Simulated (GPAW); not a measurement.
# The Se K edge of TaSe₂, by direction of the field

TaSe₂ in the trigonal space group R3̄m, with a = 3.437 Å and c = 19.210 Å. The nearest neighbours of the Se atom in question are three Ta at 2.55 Å. The Se K edge was computed with LDA in GPAW, from dipole transitions into the empty bands. One of the 9 atoms of the repeated cell carries a core hole, and the excited electron sits in the lowest empty state. Each line is drawn as a Gaussian of 2.33 eV full width that widens to 3.5 eV at 25 eV.

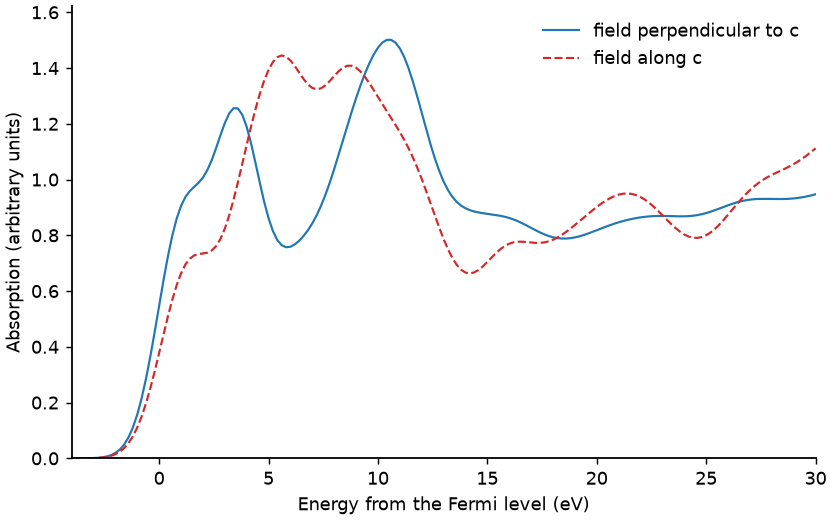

The highest maximum belongs to the field perpendicular to c, at 10.5 eV; the curve for the field along c peaks at 5.6 eV with 96 % of that height. At a K edge the field picks out the empty p states that point along it, so the difference shows how these are oriented. The curves are means over the equivalent atoms of the cell. The cell is small for a core hole: its images are 6.0 Å away. This is not the usual form of TaSe₂, which has the space group P6₃/mmc.

Measured cost of the runs behind these results (GPAW, LDA, TaSe2, cutoff 430 eV), all on 4 MPI ranks of AMD EPYC 9R14 (Zen 4), shared host:

| run | atoms | k-mesh | spectrum's k-mesh | empty bands | core hole | wall time |
| --- | --- | --- | --- | --- | --- | --- |
| SCF | 3 | 8×8×8 | – | – | – | 37 s |
| core-level spectrum | 9 | 4×4×3 | 4×4×4 | 135 | XCH | 79 s |
